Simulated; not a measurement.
# CH6AlNO: a spread of methods and bases, part 2 of 2

Gaussian basis; the settings change from run to run.

**7. PBE-QIDH/cc-pVTZ**

Set apart from the defaults: coordinates scaled by 1.05.

The input, in.yaml:

```yaml
crystal:
  periodic: [false, false, false]
  atoms:
    - {symbol: O, position_ang: [0.094015, -0.031682, -2.201025]}
    - {symbol: C, position_ang: [0.647874, -0.429422, -0.887649]}
    - {symbol: N, position_ang: [-0.385174, -0.479149, 0.205257]}
    - {symbol: Al, position_ang: [-0.443393, 0.525687, 1.773957]}
    - {symbol: H, position_ang: [-0.374194, 0.854635, -2.076340]}
    - {symbol: H, position_ang: [1.119417, -1.460443, -1.076407]}
    - {symbol: H, position_ang: [1.486365, 0.290386, -0.557114]}
    - {symbol: H, position_ang: [-1.126451, -1.212218, 0.002990]}
    - {symbol: H, position_ang: [-1.684191, 0.227911, 2.836933]}
    - {symbol: H, position_ang: [0.752985, 1.660430, 1.982548]}
basis:
  gaussian: {orbitals: cc-pVTZ}
hamiltonian: {xc: {name: PBE-QIDH}}
output: {forces: true}
```

Started as:

```console
$ dft run in.yaml --threads 2 --pin off --events-out ev --progress --plain --max-ram 4352MiB
```

The log of the run, cut to the lines that bear on the results:

```text
Functional definition: PBE-QIDH
  name "PBE-QIDH"
  cite "Brémond, Sancho-García, Pérez-Jiménez & Adamo, J. Chem. Phys. 141, 031101 (2014) doi:10.1063/1.4890314"
  cite "Perdew, Burke & Ernzerhof, Phys. Rev. Lett. 77, 3865 (1996) doi:10.1103/PhysRevLett.77.3865"
[...]
1222 factors; integrals over basis functions are off by at most 1.2e-3 eV
[...]
mean field -11251.70927340 eV, -413.4926891151 hartree, gradient 1.3e-6 eV, S^2 0.000000; 0 other end points of the search recorded, 0 dependent functions left out
8 core orbitals not correlated: weight in the atoms' cores, before any rotation towards them, 1.000 or more for the frozen orbitals, at most 0.000 for the correlated occupied ones
reference -11251.70928768 eV, -413.4926896396 hartree; 12, 12 occupied and 188, 188 virtual orbitals, 1222 factors
second order -22.08174812 eV of doubles, -0.00000000 eV of singles
[...]
Atom 0 at     0.094015    -0.031682    -2.201025 Å, force    -0.224859     1.319018     2.279656 eV/Å
Atom 1 at     0.647874    -0.429422    -0.887649 Å, force    -0.355379     0.131970     0.013062 eV/Å
Atom 2 at    -0.385174    -0.479149     0.205257 Å, force     0.072809    -0.371311    -0.667638 eV/Å
Atom 3 at    -0.443393     0.525687     1.773957 Å, force     0.061012    -0.457366    -0.784672 eV/Å
Atom 4 at    -0.374194     0.854635    -2.076340 Å, force     1.192156    -2.164632    -0.068127 eV/Å
Atom 5 at     1.119417    -1.460443    -1.076407 Å, force    -0.897323     1.673728     0.230489 eV/Å
Atom 6 at     1.486365     0.290386    -0.557114 Å, force    -1.450057    -1.085030    -0.532813 eV/Å
Atom 7 at    -1.126451    -1.212218     0.002990 Å, force     1.567071     1.493024     0.347751 eV/Å
Atom 8 at    -1.684191     0.227911     2.836933 Å, force     0.791544     0.184280    -0.685016 eV/Å
Atom 9 at     0.752985     1.660430     1.982548 Å, force    -0.756973    -0.723681    -0.132693 eV/Å
Dipole moment:    -0.063136     0.048110     0.209816 e Å
```

It took 13 s on 2 threads of AMD EPYC 7R32, shared host; peak memory 0.65 GiB.

Largest force 2.643 eV/Å, dipole 1.08 D.

**8. B97M-V/6-31G**

This run has unrestricted orbitals, atoms shaken by 0.03 Å, the search for lower states set to full.

The input, in.yaml:

```yaml
crystal:
  periodic: [false, false, false]
  atoms:
    - {symbol: O, position_ang: [0.092731, 0.003494, -2.088719]}
    - {symbol: C, position_ang: [0.665474, -0.365542, -0.895155]}
    - {symbol: N, position_ang: [-0.386110, -0.435120, 0.127885]}
    - {symbol: Al, position_ang: [-0.430195, 0.475269, 1.680359]}
    - {symbol: H, position_ang: [-0.315504, 0.867720, -1.924350]}
    - {symbol: H, position_ang: [1.048111, -1.383780, -1.039226]}
    - {symbol: H, position_ang: [1.418035, 0.306093, -0.537562]}
    - {symbol: H, position_ang: [-1.040741, -1.146640, -0.021107]}
    - {symbol: H, position_ang: [-1.555330, 0.222936, 2.692349]}
    - {symbol: H, position_ang: [0.728060, 1.613124, 1.904184]}
basis:
  gaussian: {orbitals: 6-31G}
magnetization: {spin_polarized: true, initial_magnetization: 0}
hamiltonian: {xc: {name: B97M-V}}
scf: {lower_state_search: full}
```

Same command.

The log of the run, cut to the lines that bear on the results:

```text
Functional definition: B97M-V
  name "B97M-V"
  cite "Mardirossian & Head-Gordon, J. Chem. Phys. 142, 074111 (2015) doi:10.1063/1.4907719"
  cite "Becke, J. Chem. Phys. 107, 8554 (1997) doi:10.1063/1.475007"
  cite "Vydrov & Van Voorhis, J. Chem. Phys. 133, 244103 (2010) doi:10.1063/1.3521275"
  # Of w^i u^j: cxij and so on, Table III.
[...]
  gx(w, u) = cx00 + cx01*u + cx02*u^2 + (cx10 + cx11*u)*w
  gss(w, u) = css00 + css02*u^2 + css10*w + (css32*w^3 + css42*w^4)*u^2
  gos(w, u) = cos00 + cos01*u + cos03*u^3 + cos10*w + cos32*w^3*u^2
[...]
      + integral(e_c_pw_mod_opposite_spin*gos(b97_w_opposite, b97_u_opposite)) + vv10(b, c)
664 factors; integrals over basis functions are off by at most 2.5e-4 eV
[...]
mean field -11263.97617426 eV, -413.9434894067 hartree, gradient 4.6e-5 eV, S^2 0.000000; 1 other end points of the search recorded, 0 dependent functions left out
reference -11263.97623493 eV, -413.9434916365 hartree; 20, 20 occupied and 32, 32 virtual orbitals, 664 factors
Total energy: -11263.97623493 eV, -413.9434916365 hartree
```

It took 5.5 s on 2 threads of AMD EPYC 7R32, shared host.

⟨S²⟩ 0.000.

**9. BHLYP/STO-3G**

Options: atoms shaken by 0.03 Å, finite nuclei, high accuracy.

The input, in.yaml:

```yaml
crystal:
  periodic: [false, false, false]
  atoms:
    - {symbol: O, position_ang: [0.052793, -0.014621, -2.103635]}
    - {symbol: C, position_ang: [0.600508, -0.409301, -0.839415]}
    - {symbol: N, position_ang: [-0.304368, -0.463168, 0.223401]}
    - {symbol: Al, position_ang: [-0.453561, 0.501897, 1.732450]}
    - {symbol: H, position_ang: [-0.370933, 0.793255, -1.957584]}
    - {symbol: H, position_ang: [1.087039, -1.390682, -0.985780]}
    - {symbol: H, position_ang: [1.415240, 0.252469, -0.534620]}
    - {symbol: H, position_ang: [-1.078053, -1.153916, -0.017886]}
    - {symbol: H, position_ang: [-1.569471, 0.187629, 2.653317]}
    - {symbol: H, position_ang: [0.666729, 1.600620, 1.869631]}
basis:
  gaussian: {orbitals: STO-3G, nuclear_model: gaussian}
hamiltonian: {xc: {name: BHLYP}}
accuracy: high
output: {forces: true}
```

The command is unchanged.

The log of the run, cut to the lines that bear on the results:

```text
Functional definition: BHLYP
  name "BHLYP"
  cite "Becke, J. Chem. Phys. 98, 1372 (1993) doi:10.1063/1.464304"
  cite "Becke, Phys. Rev. A 38, 3098 (1988) doi:10.1103/PhysRevA.38.3098"
  cite "Lee, Yang & Parr, Phys. Rev. B 37, 785 (1988) doi:10.1103/PhysRevB.37.785"
[...]
600 factors; integrals over basis functions are off by at most 2.2e-8 eV
[...]
mean field -11125.38581173 eV, -408.8503875239 hartree, gradient 5.5e-8 eV, S^2 0.000000; 0 other end points of the search recorded, 0 dependent functions left out
[...]
reference -11125.38583534 eV, -408.8503883914 hartree; 20, 20 occupied and 10, 10 virtual orbitals, 600 factors
Total energy: -11125.38583534 eV, -408.8503883914 hartree
Atom 0 at     0.052793    -0.014621    -2.103635 Å, force     2.485673    -5.353032    -1.975795 eV/Å
Atom 1 at     0.600508    -0.409301    -0.839415 Å, force     2.185238    -0.043189    -0.932053 eV/Å
Atom 2 at    -0.304368    -0.463168     0.223401 Å, force    -4.080152    -0.201964     3.360159 eV/Å
Atom 3 at    -0.453561     0.501897     1.732450 Å, force     1.846524     0.450095    -1.679305 eV/Å
Atom 4 at    -0.370933     0.793255    -1.957584 Å, force    -2.572597     5.101103     1.337455 eV/Å
Atom 5 at     1.087039    -1.390682    -0.985780 Å, force    -0.093369    -0.150832    -0.648300 eV/Å
Atom 6 at     1.415240     0.252469    -0.534620 Å, force     0.546444     0.628315     0.025160 eV/Å
Atom 7 at    -1.078053    -1.153916    -0.017886 Å, force     1.111627     0.875646     0.504019 eV/Å
Atom 8 at    -1.569471     0.187629     2.653317 Å, force    -0.007229     0.006520     0.004421 eV/Å
Atom 9 at     0.666729     1.600620     1.869631 Å, force    -1.422158    -1.312661     0.004238 eV/Å
Dipole moment:    -0.168357     0.141727     0.356972 e Å
```

It took 1.7 s on 2 threads of AMD EPYC 7R32, shared host.

Largest force 6.224 eV/Å, dipole 2.01 D.

**10. revPBE/def2-TZVPP**

This run has finite nuclei.

The input, in.yaml:

```yaml
crystal:
  periodic: [false, false, false]
  atoms:
    - {symbol: O, position_ang: [0.089539, -0.030174, -2.096214]}
    - {symbol: C, position_ang: [0.617023, -0.408973, -0.845380]}
    - {symbol: N, position_ang: [-0.366832, -0.456333, 0.195483]}
    - {symbol: Al, position_ang: [-0.422279, 0.500655, 1.689482]}
    - {symbol: H, position_ang: [-0.356375, 0.813938, -1.977466]}
    - {symbol: H, position_ang: [1.066111, -1.390898, -1.025149]}
    - {symbol: H, position_ang: [1.415586, 0.276558, -0.530585]}
    - {symbol: H, position_ang: [-1.072810, -1.154493, 0.002847]}
    - {symbol: H, position_ang: [-1.603991, 0.217058, 2.701841]}
    - {symbol: H, position_ang: [0.717129, 1.581362, 1.888141]}
basis:
  gaussian: {orbitals: def2-TZVPP, nuclear_model: gaussian}
hamiltonian: {xc: {name: revPBE}}
```

Launched as before.

The log of the run:

```text
Functional definition: revPBE
  name "revPBE"
  cite "Zhang & Yang, Phys. Rev. Lett. 80, 890 (1998) doi:10.1103/PhysRevLett.80.890"
  cite "Perdew, Burke & Ernzerhof, Phys. Rev. Lett. 77, 3865 (1996) doi:10.1103/PhysRevLett.77.3865"
  parameter kappa = 1.245
  parameter beta = 0.06672455060314922
  exchange = pbe_x(kappa = kappa, mu = beta*pi^2/3)
  correlation = pbe_c(beta = beta)
1109 factors; their error is unknown
mean field evaluation 1: about -11255.4626 eV, gradient 8.1e1 eV
mean field evaluation 2: about -11187.5211 eV, gradient 1.7e2 eV
mean field evaluation 4: about -11268.1228 eV, gradient 9.7e0 eV
mean field evaluation 8: about -11268.3360 eV, gradient 1.1e-1 eV
mean field evaluation 16: about -11268.3198 eV, gradient 4.2e-4 eV
mean field -11268.31976291 eV, -414.1031133455 hartree, gradient 8.1e-5 eV, S^2 0.000000; 0 other end points of the search recorded, 0 dependent functions left out
reference -11268.31982050 eV, -414.1031154620 hartree; 20, 20 occupied and 199, 199 virtual orbitals, 1109 factors
Total energy: -11268.31982050 eV, -414.1031154620 hartree
```

Wall time 2.1 s (2 threads of AMD EPYC 7R32, shared host).

**11. All runs side by side**

```tsv
level	charge	multiplicity	geometry	functions	energy (eV)	time
RPBE/cc-pVTZ	0	1	relaxed	208	-11270.313	2.1 s
rPW86-PBE/def2-TZVP	-1	2	shaken	166	-11284.790	12 s
SVWN5/STO-3G	0	1	relaxed	30	-11059.899	0.45 s
PBE0/def2-mTZVP	0	1	shaken	102	-11260.440	1.4 s
PBE0/cc-pVTZ	0	1	relaxed	208	-11262.795	2.6 s
PBE-QIDH/cc-pVTZ	0	1	scaled	208	-11259.070	13 s
B97M-V/6-31G	0	1	shaken	52	-11263.976	5.5 s
BHLYP/STO-3G	0	1	shaken	30	-11125.386	1.7 s
revPBE/def2-TZVPP	0	1	relaxed	219	-11268.320	2.1 s
```

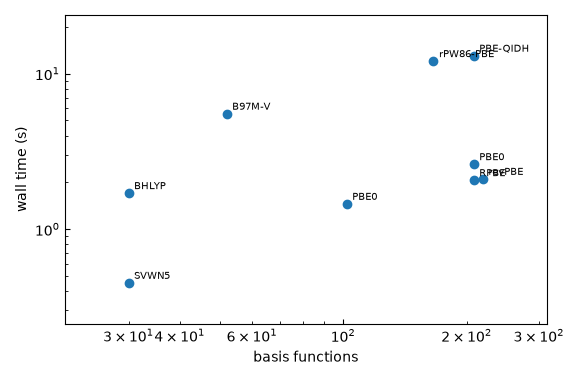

Wall time against the number of basis functions (shared host).

**12. Summary of results**

This closing draws on all 2 parts.

| quantity | value |
| --- | --- |
| runs | 9 |
| quickest | SVWN5/STO-3G, 0.45 s |
| slowest | PBE-QIDH/cc-pVTZ, 13 s |
| spread of total energies, same state and geometry | 210.4 eV |

**Reading.** PBE-QIDH/cc-pVTZ took 29 times as long as SVWN5/STO-3G. The jobs differ in tasks and options as well as level. The totals spread over 210 eV; they can't be compared across methods or bases. At the PBE0-D4/def2-TZVP geometry and in the same state, runs without warnings or point charges leave forces up to 4.65 eV/Å (SVWN5/STO-3G), against 6.2 eV/Å where the atoms were moved.
